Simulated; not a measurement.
Geometry relaxation of Ti3N3Cl (part 1 of 3)

System: Ti3N3Cl (slab, 7 atoms in the cell).
Method: DFT PBE, scalar-relativistic, plane waves, PAW, PAW set soft_1, no spin polarisation.

The structure derives from an entry of the Crystallography Open Database. The input holds or restrains some coordinates.

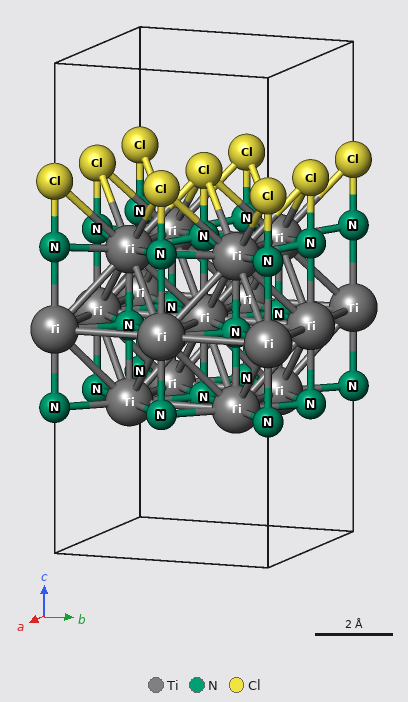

The structure as given in the input (ball-and-stick view of the 2 × 2 repeat of the cell, with the vacuum cut short, seen slightly off an axis). An atom can appear more than once, as a periodic image.

Input
```yaml
crystal:
  lattice:
    - [3.0028555063, 0.0, 0.0]
    - [0.0, 3.0028555063, 0.0]
    - [0.0, 0.0, 19.7584944394]
  atoms:
    - { symbol: Ti, position: [0.5, 0.5, 0.2024445745] }
    - { symbol: "N", position: [0.0, 0.0, 0.2024445745] }
    - { symbol: Ti, position: [0.0, 0.0, 0.3072496205] }
    - { symbol: "N", position: [0.5, 0.5, 0.3055678855] }
    - { symbol: Ti, position: [0.5, 0.5, 0.4076776406] }
    - { symbol: "N", position: [0.0, 0.0, 0.4179718482] }
    - { symbol: Cl, position: [0.0, 0.0, 0.5060352382] }
basis:
  ecutwfc: 420
kpoints:
  mp_grid: { grid: [9, 9, 1] }
hamiltonian:
  xc: pbe
  pseudopotentials: { kind: paw, paw: { folder: soft_1 } }
scf:
  occupations: { method: gaussian, width: 0.1 }
output:
  forces: true
  eigenvalues: true
relax:
  adjacent_minimum: "off"
  f_tol: 0.025
  max_steps: 16
  constraints: [{ sites: [0, 1, 2, 3, 4, 5] }, { sites: [6], fix: xy }]
efield:
  axis: 3
  dipole_correction: true
  ramp_width: 0.04
```

Hardware: 2 threads of Intel Xeon (Sapphire Rapids), 32 GiB of memory available, shared host.

Run as:
```bash
dft run input.yaml --threads 2 --pin off --max-ram 6144MiB --backend cpu --events-out ev --progress --plain --runs-dir out
```

Log
```
Engine: dft, x86_64-unknown-linux-gnu
Pseudopotentials: kind: paw
Pseudopotential: Ti, paw, valence charge 12, recommended cutoff 420 eV (normal), [file]
Pseudopotential: N, paw, valence charge 5, recommended cutoff 420 eV (normal), [file]
Pseudopotential: Cl, paw, valence charge 7, recommended cutoff 420 eV (normal), [file]
Functional definition: PBE
  parameter kappa = 0.804
  parameter beta = 0.06672455060314922
  exchange = pbe_x(kappa = kappa, mu = beta*pi^2/3)
  correlation = pbe_c(beta = beta)
Crystal: 7 atoms, lattice volume = 178.165 Å³
Basis set: ecut = 420 eV, 3379 PW (Γ), exchange–correlation on 48×48×270 points (8 copies of the dense FFT grid, shifted against one another)
Bands: 36, of which v1, the nominal top of the filled ones, is band 29 counted from 1 (28 counted from 0)
Symmetry: 8 space group operations
Space group: P4mm (ITA 99), of the structure as read, at distance tolerance 5.6e-5 Å
k-points: 15 of 81
Non-local potential: Ti, projectors of the file, l = 0: 3, l = 1: 2, l = 2: 3, l = 3: 1
Non-local potential: N, projectors of the file, l = 0: 2, l = 1: 2, l = 2: 1
Non-local potential: Cl, projectors of the file, l = 0: 2, l = 1: 2, l = 2: 1
PAW form: soft (Blöchl's): semilocal exchange-correlation on the pseudo side does not see the compensation charge
PAW one-centre angular grid: Ti, 590 points (default); XC on 64 Gauss nodes
PAW one-centre angular grid: N, 110 points (default); XC on 64 Gauss nodes
PAW one-centre angular grid: Cl, 110 points (default); XC on 64 Gauss nodes
Initial density: superposition of atomic densities (neutral atoms: chi_scale 0, normalization atom)
Initial wavefunctions: pseudopotential atomic-orbital guess
Functional: x = pbe(κ = 0.804, μ = 0.2195149727645171), c = pbe(β = 0.06672455060314922)
SCF iter   1: F=—  HF=-9746.307256 eV  |F-HF|=—  |Δ(HF+E_count)|=         —  Δρ=1.15e-1  dr2=5.63e1  ethr=3.10e-3  p=-0.000 e·Å  D=-2.37e-7 V/Å  ΔV_dip=0.00 eV  dr2_dipole=3.78e0  V_vac-E_F(+/−)=7.46/7.46 eV  ⟨swp⟩=8.1  Hψ=2903  notcnv=0
efield: sawtooth ramp at fractional position 0.8342 (placed from the atoms, in the widest stretch of the axis that holds none; the zero of the levels goes with the place), width 0.0400; the density the first Hamiltonian is built on has a dipole p = -0.000 e·Å; the dipole correction subtracts the counter field D = -2.37e-7 V/Å, which shifts the + side's vacuum level by +0.00 eV against the − side's; the planar-averaged density in the ramp window peaks in size at 4.2e-7 e/Å³
preconditioner: auto → LDOS  [metal: Δε(μ)=0.033 eV  Ē_g=10.124 eV  σ=0.100 eV  W_gap=0.18  n_scr=34 (ndim 8)  ℏωp=16.2 eV  f_vac=0.517  D(μ)=4.79/eV (n_scr^D=32)  β→1.0]
SCF iter   2: F=—  HF=-9741.325583 eV  |F-HF|=—  |Δ(HF+E_count)|=    4.98e0  Δρ=9.59e-2  dr2=5.81e1  ethr=3.10e-3  p=-0.211 e·Å  D=-2.14e-1 V/Å  ΔV_dip=4.23 eV  dr2_dipole=2.73e1  V_vac-E_F(+/−)=3.50/-0.73 eV  ⟨swp⟩=9.9  Hψ=2427  notcnv=0  defer=28
SCF iter   3: F=—  HF=-9737.685509 eV  |F-HF|=—  |Δ(HF+E_count)|=    3.64e0  Δρ=3.28e-2  dr2=2.31e0  ethr=3.10e-3  p=-0.091 e·Å  D=-9.27e-2 V/Å  ΔV_dip=1.83 eV  dr2_dipole=7.94e-3  V_vac-E_F(+/−)=5.19/3.39 eV  ⟨swp⟩=6.9  Hψ=1731  notcnv=0  defer=31
SCF iter   4: F=—  HF=-9737.443490 eV  |F-HF|=—  |Δ(HF+E_count)|=   2.42e-1  Δρ=1.74e-2  dr2=1.29e0  ethr=3.10e-3  p=-0.033 e·Å  D=-3.32e-2 V/Å  ΔV_dip=0.66 eV  dr2_dipole=4.35e-3  V_vac-E_F(+/−)=4.77/4.11 eV  ⟨swp⟩=4.5  Hψ=1105  notcnv=0  defer=25
SCF iter   5: F=—  HF=-9737.272335 eV  |F-HF|=—  |Δ(HF+E_count)|=   1.71e-1  Δρ=5.38e-3  dr2=1.68e-1  ethr=2.22e-3  p=-0.049 e·Å  D=-4.93e-2 V/Å  ΔV_dip=0.97 eV  dr2_dipole=3.38e-3  V_vac-E_F(+/−)=4.53/3.56 eV  ⟨swp⟩=2.9  Hψ=993  notcnv=0  defer=23
SCF iter   6: F=—  HF=-9737.251561 eV  |F-HF|=—  |Δ(HF+E_count)|=   2.08e-2  Δρ=1.76e-3  dr2=1.40e-2  ethr=2.90e-4  p=-0.057 e·Å  D=-5.79e-2 V/Å  ΔV_dip=1.14 eV  dr2_dipole=1.09e-4  V_vac-E_F(+/−)=4.28/3.13 eV  ⟨swp⟩=2.4  Hψ=859  notcnv=0  defer=23
SCF iter   7: F=—  HF=-9737.251095 eV  |F-HF|=—  |Δ(HF+E_count)|=   4.67e-4  Δρ=1.12e-3  dr2=3.83e-3  ethr=2.41e-5  p=-0.068 e·Å  D=-6.87e-2 V/Å  ΔV_dip=1.36 eV  dr2_dipole=4.51e-4  V_vac-E_F(+/−)=4.21/2.85 eV  ⟨swp⟩=2.5  Hψ=862  notcnv=0  defer=23
SCF iter   8: F=—  HF=-9737.250790 eV  |F-HF|=—  |Δ(HF+E_count)|=   3.05e-4  Δρ=2.54e-4  dr2=1.63e-4  ethr=6.60e-6  p=-0.073 e·Å  D=-7.37e-2 V/Å  ΔV_dip=1.46 eV  dr2_dipole=1.73e-6  V_vac-E_F(+/−)=4.19/2.73 eV  ⟨swp⟩=2.4  Hψ=763  notcnv=0  defer=23
SCF iter   9: F=-9737.250806 eV  HF=-9737.250783 eV  |F-HF|=2.21e-5  |Δ(HF+E_count)|=   6.58e-6  Δρ=6.60e-5  dr2=1.03e-5  ethr=2.69e-8  p=-0.074 e·Å  D=-7.47e-2 V/Å  ΔV_dip=1.48 eV  dr2_dipole=1.17e-7  V_vac-E_F(+/−)=4.19/2.71 eV  ⟨swp⟩=17.2  Hψ=4006  notcnv=0
SCF 1 converged in 9 iterations: F = -9737.250806 eV  dr2 = 1.03e-5
  greatest PAW one-centre occupation: 0.999 electrons in one spin orbital (limit 2), on the Ti atom at site 0 (counted from 0), in its partial waves of l = 0
relax step   1: F+E_penalty+E_count = -9737.25080551 eV  Δ(F+E_penalty+E_count) = +0.000e0 eV  max|allowed force component| = 5.006e0 eV/Å  Δτ_max = 0.0000 Å  (9 SCF iters, dr2 threshold 1.56e-5 eV, accepted)
Initial density: handed on by an earlier stage of this run
Initial wavefunctions: those handed on with the density
iter 1 solved again at ethr=2.16e-3 eV; its pass at ethr=3.10e-3 eV (dr2=1.25e0 eV) is discarded
SCF iter   1: F=—  HF=-9737.735980 eV  |F-HF|=—  |Δ(HF+E_count)|=         —  Δρ=9.61e-3  dr2=1.37e0  ethr=2.16e-3  p=-0.074 e·Å  D=-7.47e-2 V/Å  ΔV_dip=1.48 eV  dr2_dipole=6.94e-1  V_vac-E_F(+/−)=4.30/2.82 eV  ⟨swp⟩=1.0  Hψ=1867  notcnv=0  defer=25
efield: sawtooth ramp at fractional position 0.8342 (handed on by an earlier solve), width 0.0400; the density the first Hamiltonian is built on has a dipole p = -0.074 e·Å; the dipole correction subtracts the counter field D = -7.47e-2 V/Å, which shifts the + side's vacuum level by +1.48 eV against the − side's; the planar-averaged density in the ramp window peaks in size at 3.3e-6 e/Å³
preconditioner: auto → LDOS  [metal: Δε(μ)=0.118 eV  Ē_g=8.584 eV  σ=0.100 eV  W_gap=0.49  n_scr=34 (ndim 8)  ℏωp=16.2 eV  f_vac=0.531  D(μ)=2.53/eV (n_scr^D=10)  β→1.0]
SCF iter   2: F=—  HF=-9737.786860 eV  |F-HF|=—  |Δ(HF+E_count)|=   5.09e-2  Δρ=1.24e-2  dr2=2.35e0  ethr=2.16e-3  p=-0.169 e·Å  D=-1.71e-1 V/Å  ΔV_dip=3.39 eV  dr2_dipole=1.34e0  V_vac-E_F(+/−)=5.82/2.43 eV  ⟨swp⟩=3.8  Hψ=981  notcnv=0  defer=23
SCF iter   3: F=—  HF=-9737.659209 eV  |F-HF|=—  |Δ(HF+E_count)|=   1.28e-1  Δρ=3.14e-3  dr2=1.18e-1  ethr=2.16e-3  p=-0.127 e·Å  D=-1.29e-1 V/Å  ΔV_dip=2.55 eV  dr2_dipole=6.60e-2  V_vac-E_F(+/−)=5.19/2.64 eV  ⟨swp⟩=2.3  Hψ=790  notcnv=0  defer=24
SCF iter   4: F=—  HF=-9737.648079 eV  |F-HF|=—  |Δ(HF+E_count)|=   1.11e-2  Δρ=5.42e-4  dr2=1.67e-3  ethr=2.04e-4  p=-0.112 e·Å  D=-1.13e-1 V/Å  ΔV_dip=2.24 eV  dr2_dipole=7.11e-4  V_vac-E_F(+/−)=4.92/2.68 eV  ⟨swp⟩=2.3  Hψ=809  notcnv=0  defer=25
SCF iter   5: F=—  HF=-9737.648321 eV  |F-HF|=—  |Δ(HF+E_count)|=   2.42e-4  Δρ=3.18e-4  dr2=3.33e-4  ethr=2.87e-6  p=-0.110 e·Å  D=-1.12e-1 V/Å  ΔV_dip=2.22 eV  dr2_dipole=1.56e-5  V_vac-E_F(+/−)=4.90/2.69 eV  ⟨swp⟩=2.7  Hψ=868  notcnv=0  defer=25
SCF iter   6: F=—  HF=-9737.648292 eV  |F-HF|=—  |Δ(HF+E_count)|=   2.83e-5  Δρ=1.52e-4  dr2=9.35e-5  ethr=1.72e-7  p=-0.110 e·Å  D=-1.12e-1 V/Å  ΔV_dip=2.22 eV  dr2_dipole=2.16e-5  V_vac-E_F(+/−)=4.91/2.69 eV  ⟨swp⟩=12.2  Hψ=3024  notcnv=0
SCF iter   7: F=-9737.648275 eV  HF=-9737.648286 eV  |F-HF|=1.02e-5  |Δ(HF+E_count)|=   6.64e-6  Δρ=4.34e-5  dr2=7.49e-6  ethr=1.61e-7  p=-0.110 e·Å  D=-1.12e-1 V/Å  ΔV_dip=2.21 eV  dr2_dipole=4.46e-6  V_vac-E_F(+/−)=4.91/2.70 eV  ⟨swp⟩=8.0  Hψ=2208  notcnv=0
SCF 2 converged in 7 iterations: F = -9737.648275 eV  dr2 = 7.49e-6
relax step   2: F+E_penalty+E_count = -9737.64827548 eV  Δ(F+E_penalty+E_count) = -3.975e-1 eV  max|allowed force component| = 3.867e0 eV/Å  Δτ_max = 0.0899 Å  (7 SCF iters, dr2 threshold 1.00e-4 eV, accepted)
SCF iter   1: F=—  HF=-9738.522111 eV  |F-HF|=—  |Δ(HF+E_count)|=         —  Δρ=1.76e-2  dr2=4.35e0  ethr=3.10e-3  p=-0.110 e·Å  D=-1.12e-1 V/Å  ΔV_dip=2.21 eV  dr2_dipole=2.12e0  V_vac-E_F(+/−)=5.01/2.79 eV  ⟨swp⟩=4.3  Hψ=1430  notcnv=0  defer=11
efield: sawtooth ramp at fractional position 0.8342 (handed on by an earlier solve), width 0.0400; the density the first Hamiltonian is built on has a dipole p = -0.110 e·Å; the dipole correction subtracts the counter field D = -1.12e-1 V/Å, which shifts the + side's vacuum level by +2.21 eV against the − side's; the planar-averaged density in the ramp window peaks in size at 8.2e-6 e/Å³
preconditioner: auto → LDOS  [metal: Δε(μ)=0.011 eV  Ē_g=8.304 eV  σ=0.100 eV  W_gap=0.06  n_scr=34 (ndim 8)  ℏωp=16.2 eV  f_vac=0.521  D(μ)=3.21/eV (n_scr^D=10)  β→1.0]
SCF iter   2: F=—  HF=-9739.123616 eV  |F-HF|=—  |Δ(HF+E_count)|=   6.02e-1  Δρ=4.56e-2  dr2=4.31e1  ethr=3.10e-3  p=-0.287 e·Å  D=-2.91e-1 V/Å  ΔV_dip=5.75 eV  dr2_dipole=2.30e1  V_vac-E_F(+/−)=7.80/2.05 eV  ⟨swp⟩=3.3  Hψ=905  notcnv=0  defer=21  recentre
SCF iter   3: F=—  HF=-9738.353575 eV  |F-HF|=—  |Δ(HF+E_count)|=   7.70e-1  Δρ=1.12e-2  dr2=2.21e0  ethr=3.10e-3  p=-0.136 e·Å  D=-1.38e-1 V/Å  ΔV_dip=2.72 eV  dr2_dipole=1.11e0  V_vac-E_F(+/−)=5.49/2.76 eV  ⟨swp⟩=2.7  Hψ=861  notcnv=0  defer=15
SCF iter   4: F=—  HF=-9738.238736 eV  |F-HF|=—  |Δ(HF+E_count)|=   1.15e-1  Δρ=3.95e-3  dr2=3.98e-1  ethr=3.10e-3  p=-0.161 e·Å  D=-1.64e-1 V/Å  ΔV_dip=3.23 eV  dr2_dipole=2.24e-1  V_vac-E_F(+/−)=5.95/2.72 eV  ⟨swp⟩=1.8  Hψ=713  notcnv=0  defer=17
SCF iter   5: F=—  HF=-9738.219771 eV  |F-HF|=—  |Δ(HF+E_count)|=   1.90e-2  Δρ=3.25e-3  dr2=1.99e-1  ethr=6.87e-4  p=-0.172 e·Å  D=-1.75e-1 V/Å  ΔV_dip=3.45 eV  dr2_dipole=1.02e-1  V_vac-E_F(+/−)=6.14/2.69 eV  ⟨swp⟩=1.8  Hψ=678  notcnv=0  defer=22
SCF iter   6: F=—  HF=-9738.211501 eV  |F-HF|=—  |Δ(HF+E_count)|=   8.27e-3  Δρ=1.68e-3  dr2=5.17e-2  ethr=3.43e-4  p=-0.176 e·Å  D=-1.79e-1 V/Å  ΔV_dip=3.53 eV  dr2_dipole=2.62e-2  V_vac-E_F(+/−)=6.18/2.65 eV  ⟨swp⟩=1.3  Hψ=519  notcnv=0  defer=22
SCF iter   7: F=—  HF=-9738.209278 eV  |F-HF|=—  |Δ(HF+E_count)|=   2.22e-3  Δρ=5.18e-4  dr2=5.38e-3  ethr=8.92e-5  p=-0.181 e·Å  D=-1.84e-1 V/Å  ΔV_dip=3.63 eV  dr2_dipole=2.69e-3  V_vac-E_F(+/−)=6.22/2.59 eV  ⟨swp⟩=1.7  Hψ=690  notcnv=0  defer=22
SCF iter   8: F=—  HF=-9738.209107 eV  |F-HF|=—  |Δ(HF+E_count)|=   1.71e-4  Δρ=1.33e-4  dr2=7.81e-5  ethr=9.27e-6  p=-0.179 e·Å  D=-1.81e-1 V/Å  ΔV_dip=3.59 eV  dr2_dipole=2.43e-5  V_vac-E_F(+/−)=6.18/2.59 eV  ⟨swp⟩=1.9  Hψ=628  notcnv=0  defer=20
SCF iter   9: F=—  HF=-9738.209129 eV  |F-HF|=—  |Δ(HF+E_count)|=   2.20e-5  Δρ=8.68e-5  dr2=1.01e-4  ethr=1.35e-7  p=-0.178 e·Å  D=-1.81e-1 V/Å  ΔV_dip=3.58 eV  dr2_dipole=5.46e-5  V_vac-E_F(+/−)=6.17/2.59 eV  ⟨swp⟩=13.9  Hψ=2746  notcnv=0
SCF iter  10: F=-9738.209122 eV  HF=-9738.209122 eV  |F-HF|=7.91e-7  |Δ(HF+E_count)|=   6.48e-6  Δρ=2.10e-5  dr2=9.80e-7  ethr=1.35e-7  p=-0.179 e·Å  D=-1.81e-1 V/Å  ΔV_dip=3.58 eV  dr2_dipole=2.09e-8  V_vac-E_F(+/−)=6.17/2.59 eV  ⟨swp⟩=5.3  Hψ=2233  notcnv=0
SCF 3 converged in 10 iterations: F = -9738.209122 eV  dr2 = 9.80e-7
  greatest PAW one-centre occupation: 0.999 electrons in one spin orbital (limit 2), on the Ti atom at site 4 (counted from 0), in its partial waves of l = 0
relax step   3: F+E_penalty+E_count = -9738.20912158 eV  Δ(F+E_penalty+E_count) = -5.608e-1 eV  max|allowed force component| = 1.863e0 eV/Å  Δτ_max = 0.2000 Å  (10 SCF iters, dr2 threshold 1.00e-4 eV, accepted)
```
